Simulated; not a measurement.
RbMnF3: single-point calculation

The run: single-point calculation of RbMnF3 (Pm-3m, 5 atoms in the cell). Method and program: DFT, PBE, plane waves, PAW, Ueff = 3.9 eV on Mn d, spin-polarised.

The structure derives from a Materials Project entry. Figures and captions count atoms from 1; the log counts them from 0 in places.

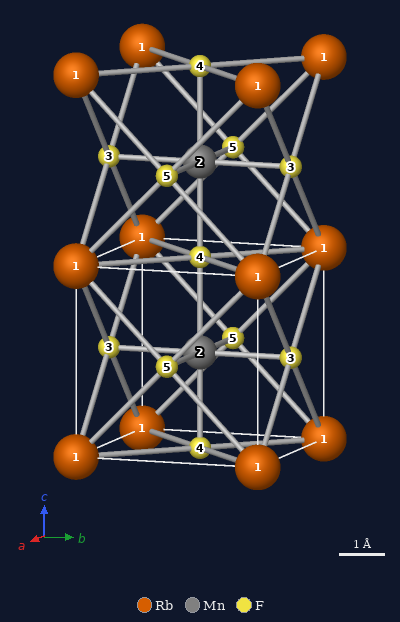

Figure 1. The structure as given in the input (ball-and-stick view of the cell of the calculation, repeated 1 × 1 × 2, seen slightly off an axis; atoms are numbered from 1 in the order of the input).

Input
```yaml
crystal:
  lattice:
    - [4.3330753449, 0.0, 0.0]
    - [0.0, 4.3330753449, 0.0]
    - [0.0, 0.0, 4.3330753449]
  atoms:
    - { symbol: Rb, position: [0.0, 0.0, 0.0] }
    - { symbol: Mn, position: [0.5, 0.5, 0.5], spin: 4.74 }
    - { symbol: F, position: [0.5, 0.0, 0.5] }
    - { symbol: F, position: [0.5, 0.5, 0.0] }
    - { symbol: F, position: [0.0, 0.5, 0.5] }
basis:
  ecutwfc: 300
  ecutrho_ratio: 4
kpoints:
  mp_grid: { grid: [4, 4, 4] }
hamiltonian:
  xc: pbe
  hubbard:
    sites:
      - { species: Mn, l: d, u_eff: 3.9, starting_ns: start.occupation_matrices }
    ns_hold: { iters: 6 }
scf:
  occupations: { method: gaussian, width: 0.05 }
  lower_state_search: "off"
output:
  forces: true
  stress: true
  eigenvalues: true
  populations: true
  hubbard: { sites: [{ species: Mn, l: d }] }
magnetization:
  spin_polarized: true
```

Hardware: 2 threads of Arm Neoverse V1, 24 GiB of memory available, shared host.

Launch command:
```bash
dft run input.yaml --threads 2 --pin off --max-ram 5120MiB --backend cpu --events-out ev --progress --plain --runs-dir out
```

Output
```
Warning: basis.ecutwfc = 300 eV is below the records' recommended 420 eV, and the density's cutoff is lower with it unless basis.ecutrho_ratio is high enough to keep the records' density cutoff: compare with a run at a higher cutoff
Warning: basis.ecutrho_ratio = 4 (ecutrho = 1200 eV) is below the records' recommended 1680 eV
Rb: projections on atomic orbitals take those of the free atom [Ar 3d10] 4s2 4p6 5s1, of charge +0.00 (hamiltonian.pseudopotentials.projection_atoms); the dataset's partial waves leave at most 2.5e-6 of an orbital's norm unspanned inside its sphere
Mn: projections on atomic orbitals take those of the free atom [Ne] 3s2 3p6 3d5 4s2, of charge +0.00 (hamiltonian.pseudopotentials.projection_atoms); the dataset's partial waves leave at most 9.0e-7 of an orbital's norm unspanned inside its sphere
F: projections on atomic orbitals take those of the free atom [He] 2s2 2p5, of charge +0.00 (hamiltonian.pseudopotentials.projection_atoms); the dataset's partial waves leave at most 1.6e-8 of an orbital's norm unspanned inside its sphere
hamiltonian.hubbard.sites[].starting_ns: atoms 1 take their starting occupation matrices from start.occupation_matrices, whose run converged (SHA-256 )
Engine: dft, aarch64-unknown-linux-gnu
Pseudopotentials: kind: paw
Pseudopotential: Rb, paw, valence charge 9, recommended cutoff 420 eV (normal), Rb.paw
Pseudopotential: Mn, paw, valence charge 15, recommended cutoff 420 eV (normal), Mn.paw
Pseudopotential: F, paw, valence charge 7, recommended cutoff 420 eV (normal), F.paw
Functional definition: PBE
  parameter kappa = 0.804
  parameter beta = 0.06672455060314922
  exchange = pbe_x(kappa = kappa, mu = beta*pi^2/3)
  correlation = pbe_c(beta = beta)
Crystal: 5 atoms, lattice volume = 81.356 Å³
Basis set: ecut = 300 eV, 949 PW (Γ), exchange–correlation on 50×50×50 points (8 copies of the dense FFT grid, shifted against one another)
Bands: 30, of which v1, the nominal top of the filled ones, is band 23 counted from 1 (22 counted from 0)
Symmetry: 48 space group operations
Space group: Pm-3m (ITA 221), of the structure as read, at distance tolerance 4.3e-5 Å
Magnetic group: BNS 221.92 (UNI 1594), of the structure as read, at distance tolerance 4.3e-5 Å
k-points: 10 of 64
Non-local potential: Rb, projectors of the file, l = 0: 3, l = 1: 2, l = 2: 2
Non-local potential: Mn, projectors of the file, l = 0: 3, l = 1: 2, l = 2: 3, l = 3: 1
Non-local potential: F, projectors of the file, l = 0: 2, l = 1: 2, l = 2: 1
PAW form: soft (Blöchl's): semilocal exchange-correlation on the pseudo side does not see the compensation charge
PAW one-centre angular grid: Rb, 110 points (default); XC on 64 Gauss nodes
PAW one-centre angular grid: Mn, 590 points (default); XC on 64 Gauss nodes
PAW one-centre angular grid: F, 110 points (default); XC on 64 Gauss nodes
Initial density: superposition of atomic densities (chi_scale 0.1, normalization cell, long waves kept (reshape's long-wave potential 0.00 eV rms))
Starting moments: Σ|m| = 4.74 μB on 1 of 5 sites
Initial wavefunctions: pseudopotential atomic-orbital guess
Functional: x = pbe(κ = 0.804, μ = 0.2195149727645171), c = pbe(β = 0.06672455060314922)
SCF iter   1: F=—  HF=-9608.528881 eV  |F-HF|=—  |Δ(HF+E_count)|=         —  Δρ=4.25e-1 (↑1.73e-1 ↓4.25e-1)  dr2=2.69e2  dr2_m=1.73e1  M=1.675 μB ∫|m|=1.675 μB  β_m=0.30  ethr=3.10e-3  ⟨swp⟩=6.0  Hψ=2550  notcnv=0
preconditioner: auto → Kerker (q_TF=auto, 2.472 Å⁻¹)  [metal: Δε(μ)=0.020 eV  Ē_g=12.633 eV  σ=0.050 eV  W_gap=0.22  n_scr=18 (ndim 8)  ℏωp=24.4 eV  f_vac=0.011  D(μ)=11.47/eV (n_scr^D=178)]
spin=Collinear: Kerker preconditioning applied to the charge; magnetization (m = ρ↑ − ρ↓) channel mixes plain (no charge-response kernel on spin).
SCF iter   2: F=—  HF=-9594.501615 eV  |F-HF|=—  |Δ(HF+E_count)|=    1.40e1  Δρ=9.41e-2 (↑5.40e-2 ↓9.41e-2)  dr2=7.53e0  dr2_m=1.47e0  M=5.000 μB ∫|m|=5.000 μB  β_m=1.00  ethr=3.10e-3  ⟨swp⟩=4.8  Hψ=1946  notcnv=0  defer=32
preconditioner: auto → Resta (q_TF=auto, 2.472 Å⁻¹)  ε∞=4.3  [insulator: Δε(μ)=0.645 eV  Ē_g=12.206 eV  σ=0.050 eV  W_gap=1.00  n_scr=18 (ndim 8)  ℏωp=22.2 eV  f_vac=0.003  D(μ)=0.00/eV (n_scr^D=0)  ε∞_Penn≈4.3]
spin=Collinear: Resta preconditioning applied to the charge; magnetization (m = ρ↑ − ρ↓) channel mixes plain (no charge-response kernel on spin).
SCF iter   3: F=—  HF=-9592.986485 eV  |F-HF|=—  |Δ(HF+E_count)|=    1.52e0  Δρ=3.82e-2 (↑3.03e-2 ↓3.82e-2)  dr2=2.54e0  dr2_m=3.13e-2  M=5.000 μB ∫|m|=5.004 μB  β_m=1.00  ethr=3.10e-3  ⟨swp⟩=3.4  Hψ=1406  notcnv=0  defer=32
SCF iter   4: F=—  HF=-9592.829302 eV  |F-HF|=—  |Δ(HF+E_count)|=   1.57e-1  Δρ=1.82e-2 (↑1.82e-2 ↓1.08e-2)  dr2=2.82e-1  dr2_m=9.01e-2  M=5.000 μB ∫|m|=5.004 μB  β_m=0.30  ethr=3.10e-3  ⟨swp⟩=3.1  Hψ=1367  notcnv=0  defer=39
Mixer restart at iter 4: flushing history
spin-set hold released at iteration 4 (site moments contracting): the magnetisation degrees of freedom join the quasi-Newton model from the next iteration; the mixer history was flushed
SCF iter   5: F=—  HF=-9592.996985 eV  |F-HF|=—  |Δ(HF+E_count)|=   1.68e-1  Δρ=1.03e-2 (↑1.03e-2 ↓7.35e-3)  dr2=1.26e-1  dr2_m=3.81e-2  M=5.000 μB ∫|m|=5.004 μB  β_m=0.58  ethr=6.27e-4  ⟨swp⟩=2.2  Hψ=892  notcnv=0  defer=35
SCF iter   6: F=—  HF=-9593.194504 eV  |F-HF|=—  |Δ(HF+E_count)|=   1.98e-1  Δρ=4.02e-3 (↑4.02e-3 ↓2.97e-3)  dr2=2.55e-2  dr2_m=2.91e-3  M=5.000 μB ∫|m|=5.003 μB  β_m=0.59  ethr=2.79e-4  ⟨swp⟩=3.0  Hψ=1214  notcnv=0  defer=35
SCF iter   7: F=—  HF=-9593.193556 eV  |F-HF|=—  |Δ(HF+E_count)|=   9.48e-4  Δρ=9.91e-4 (↑9.91e-4 ↓9.00e-4)  dr2=4.00e-3  dr2_m=3.93e-5  M=5.000 μB ∫|m|=5.003 μB  β_m=0.59  ethr=5.68e-5  ⟨swp⟩=2.0  Hψ=1112  notcnv=0  defer=35
Mixer restart at iter 7: flushing history
SCF iter   8: F=—  HF=-9593.193879 eV  |F-HF|=—  |Δ(HF+E_count)|=         —  Δρ=3.23e-4 (↑3.23e-4 ↓2.30e-4)  dr2=1.60e-4  dr2_m=3.55e-5  M=5.000 μB ∫|m|=5.003 μB  β_m=0.59  ethr=8.88e-6  ⟨swp⟩=2.0  Hψ=977  notcnv=0  defer=35
SCF iter   9: F=—  HF=-9593.193916 eV  |F-HF|=—  |Δ(HF+E_count)|=   3.71e-5  Δρ=1.44e-4 (↑1.09e-4 ↓1.44e-4)  dr2=6.27e-5  dr2_m=2.68e-6  M=5.000 μB ∫|m|=5.003 μB  β_m=0.75  ethr=3.55e-7  ⟨swp⟩=2.3  Hψ=892  notcnv=0  defer=35
SCF iter  10: F=—  HF=-9593.193947 eV  |F-HF|=—  |Δ(HF+E_count)|=   3.16e-5  Δρ=6.96e-5 (↑6.96e-5 ↓4.41e-5)  dr2=1.31e-5  dr2_m=7.73e-7  M=5.000 μB ∫|m|=5.003 μB  β_m=0.79  ethr=1.39e-7  ⟨swp⟩=2.1  Hψ=793  notcnv=0  defer=35
SCF iter  11: F=—  HF=-9593.193948 eV  |F-HF|=—  |Δ(HF+E_count)|=   6.55e-7  Δρ=1.68e-5 (↑1.68e-5 ↓1.19e-5)  dr2=5.94e-7  dr2_m=7.48e-8  M=5.000 μB ∫|m|=5.003 μB  β_m=0.89  ethr=2.90e-8  ⟨swp⟩=2.0  Hψ=901  notcnv=0  defer=35
SCF iter  12: F=-9593.193948 eV  HF=-9593.193948 eV  |F-HF|=7.53e-9  |Δ(HF+E_count)|=   1.89e-8  Δρ=2.90e-6 (↑2.90e-6 ↓1.31e-6)  dr2=7.40e-9  dr2_m=9.54e-10  M=5.000 μB ∫|m|=5.003 μB  ethr=2.22e-10  ⟨swp⟩=10.4  Hψ=2810  notcnv=0
SCF 1 converged in 12 iterations: F = -9593.193948 eV  dr2 = 7.40e-9
  greatest PAW one-centre occupation: 1.005 electrons in one spin orbital (limit 2), on the Mn atom at site 1 (counted from 0), in its partial waves of l = 1
```

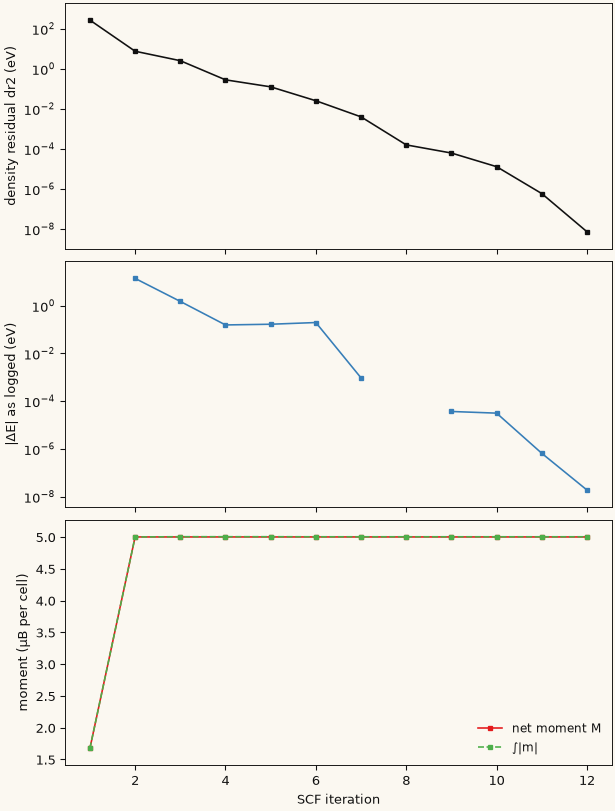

Figure 2. Convergence of the self-consistent field: density residual dr2, size of the energy change and magnetic moment against the SCF iteration. The residual falls at every step. The net moment goes from 1.7 to 5.0 μB per cell.

```
SCF converged after 12 iterations
Magnetization: 5.0000 μB (25.0000 up, 20.0000 down)
Absolute magnetization: 5.0035 μB (∫|ρ↑−ρ↓|, with the PAW one-centre terms)
Spin contamination: 0.0043 ħ² per cell (⟨S²⟩ above its minimum at these occupations)
Per-site moments (μB) at R_I (Å): [(0.0009942838906425715, 1.2638781209055492), (4.304795367272042, 0.8936967898856251), (0.045266658977913286, 0.8936967898856251), (0.04526665897791354, 0.8936967898856251), (0.045266658977913196, 0.8936967898856251)]
Free energy (F): -9593.193948 eV
Harris-Foulkes:  -9593.193948 eV  (|F-HF|=7.53e-9)
Internal energy: -9593.193948 eV  (E = F + TS)
E sigma→0 (E₀):  -9593.193948 eV
Fermi energy:    6.651066 eV
--- Per-component energies (eV) ---
  E_band       = -518.123580
  E_kinetic    = 1126.534411
  E_local      = -5065.158604  (includes V_loc(G=0)·N_el)
  E_nonlocal   = 637.643187
  E_hartree    = 1965.320377
  E_xc         = -485.106559
  E_vxc        = -590.717778  (∫ρ·V_xc dr)
  E_hubbard    = 0.377187  (on-site DFT+U / exact-exchange correction)
  E_vhub       = -9.345915  (the Hubbard potential's part of the band-sum identity)
  E_paw        = -4526.558072  (= ΣΔE_a)
  E_vpaw       = -547.752123  (= ΣTr[D̂ρ^β])
  E_aug_tail   = 0.032266  (compensation charges beyond the density's cutoff)
  E_ewald      = -3246.278143
  E_smearing   = -0.000000  (= −TS)
  E_closure    = -0.000000  (closes the sum)
  Σ components = -9593.193948   (vs F -9593.193948, Δ=0.00e0)
--- Specified on-site occupations, and those of the state reported ---
  electrons in the specified blocks: 5.1779 specified, 5.1796 found
  site 1 (l=d) ↓: largest change of an orbital's occupation 0.0005; electrons 0.1894 specified, 0.1912 found; spectral distance 0.0009
  site 1 (l=d) ↑: largest change of an orbital's occupation 0.0000; electrons 4.9885 specified, 4.9885 found; spectral distance 0.0000
--- Forces (eV/Å), atoms counted from 1 ---
  atom   1  Rb    -0.00000000     0.00000000    -0.00000000
  atom   2  Mn     0.00000000    -0.00000000     0.00000000
  atom   3  F      0.00000000    -0.00000000     0.00000000
  atom   4  F      0.00000000    -0.00000000     0.00000000
  atom   5  F      0.00000000     0.00000000    -0.00000000
  max |Σ_I F_I| component: 1.99e-28 eV/Å
--- Stress (GPa, compression-positive) ---
        0.023991       0.000000      -0.000000
       -0.000000       0.023991      -0.000000
       -0.000000      -0.000000       0.023991
  P = ⅓ Tr σ = 0.0240 GPa (0.240 kbar)
--- Band table (eV; the first three rows and the last of 20) ---
  k-point 0 ↑: bands = ["-75.1679", "-43.9113", "-43.9113", "-43.9113", "-19.8732", "-17.0969", "-16.8473", "-16.8473", "-3.9628", "-3.9628", "-3.9628", "0.7123", "0.7123", "0.7123", "1.8772", "1.8772", "1.8772", "2.1259", "2.1259", "2.1259", "2.2711", "2.2711", "2.2711", "2.4390", "2.4390", "8.1572", "12.1690", "12.1690", "14.2656", "14.8768"]
  k-point 1 ↑: bands = ["-75.1679", "-43.9120", "-43.9117", "-43.9117", "-19.8571", "-17.0684", "-16.8482", "-16.8478", "-3.9815", "-3.9333", "-3.9333", "-0.1049", "0.7105", "0.7105", "1.3098", "1.3098", "1.7682", "1.8777", "2.0305", "2.1641", "2.1641", "2.4430", "2.7715", "2.7715", "3.4436", "9.1392", "12.5040", "12.5775", "14.3669", "14.6192"]
  k-point 2 ↑: bands = ["-75.1679", "-43.9135", "-43.9121", "-43.9121", "-19.8409", "-17.0516", "-16.8510", "-16.8338", "-3.9994", "-3.9033", "-3.9033", "-0.6825", "0.7083", "0.7083", "0.9989", "0.9989", "1.5657", "1.8835", "1.9077", "2.1314", "2.1314", "2.4382", "3.0808", "3.0808", "3.9087", "10.9363", "11.4932", "13.0259", "14.4185", "14.4185"]
  k-point 9 ↓: bands = ["-70.0153", "-38.8635", "-38.8635", "-38.8635", "-19.8083", "-16.7621", "-16.7621", "-16.7621", "-4.1755", "-4.1755", "-4.1755", "-0.4135", "1.1911", "1.1911", "1.5568", "1.5568", "1.5568", "2.5980", "2.5980", "2.5980", "10.7038", "10.7038", "10.7038", "11.7373", "11.7373", "12.2144", "12.2144", "12.2144", "15.4909", "15.6672"]
Occupation matrices written to [file]
--- Löwdin populations: 5 sites ---
  site symbol       q [e]    m [muB]
     0     Rb      8.1614     0.0025
     1     Mn     13.5376     4.8142
     2      F      7.7196     0.0539
     3      F      7.7196     0.0539
     4      F      7.7196     0.0539
  spilling = 0.003161 (of n_electrons = 45.000000)
--- Occupation matrices: 1 shell (run DFT+U table (all-electron-ortho-atomic); ε = 7.12e-4) ---
  Mn1 d_3D: site group Oh (m-3m)
  Mn1 d_3D up     Tr n = 4.9885  λ = 0.995 0.995 0.999 0.999 0.999  [2× z2 0.50 (Eg 1.00) Eg(1.00) | 3× xz 0.33 (T2g 1.00) T2g(1.00)]
  Mn1 d_3D dn     Tr n = 0.1912  λ = 0.022 0.022 0.022 0.062 0.062  [3× xz 0.33 (T2g 1.00) T2g(1.00) | 2× z2 0.50 (Eg 1.00) Eg(1.00)]
  specified occupation → Mn1 d_3D up: matrix, ‖Δ‖_F = 0.0000, Tr Δ = +0.0001, displaced = 0.0000, d_λ = 0.0000; orbital distance = 0.0000
  specified occupation → Mn1 d_3D dn: matrix, ‖Δ‖_F = 0.0009, Tr Δ = -0.0018, displaced = 0.0009, d_λ = 0.0009; orbital distance = 0.0000
  Tr n, λ and their labels are of the run-group-symmetrised matrices; stabiliser: 48 of 96 elements of G0×{1,Θ} (closed), max defect 2.4e-15 at τ = 1.5e-4
```

File populations.tsv
```
# site	symbol	l	j	q_up	q_dn
# orbitals = lowdin
# n_electrons = 45.000000
# spilling = 0.003161
# projection_atom_Rb: [Ar 3d10] 4s2 4p6 5s1
# projection_atom_Mn: [Ne] 3s2 3p6 3d5 4s2
# projection_atom_F: [He] 2s2 2p5
0	Rb	0_4S	-	0.986802	0.986503
0	Rb	0_5S	-	0.105540	0.104168
0	Rb	1_4P	-	2.989614	2.988758
1	Mn	0_3S	-	0.999488	0.999512
1	Mn	0_4S	-	0.188983	0.154327
1	Mn	1_3P	-	2.998988	2.998705
1	Mn	2_3D	-	4.988470	0.209168
2	F	0_2S	-	0.971787	0.963442
2	F	1_2P	-	2.914945	2.869410
3	F	0_2S	-	0.971787	0.963442
3	F	1_2P	-	2.914945	2.869410
4	F	0_2S	-	0.971787	0.963442
4	F	1_2P	-	2.914945	2.869410
```

Summary

| quantity | value |
| --- | --- |
| outcome | converged |
| space group (tolerance 0.01 Å) | Pm-3m (221) |
| electrons treated | 45 |
| free energy | −9593.1939 eV |
| Fermi energy | 6.651 eV |
| gap on the k-point mesh | 3.01 eV |
| net moment of the cell | 5.00 μB |
| integrated absolute moment | 5.00 μB |
| pressure | 0.02 GPa |
| largest force (length of the vector) | under 0.001 eV/Å |
| wall time | 2.5 s (CPU time 4.6 s) |
| peak memory | 0.33 GiB |

Settings chosen away from the usual ones: volume 16.271 A^3/atom. These settings are looser than, or depart from, a standard set-up, so the numbers are not reference values for this system. The k-point mesh is coarse (a preliminary or cheap run), so energies and forces are approximate. Warnings of the run: the cutoff is below the recommended one; the state was not tested for a lower one.
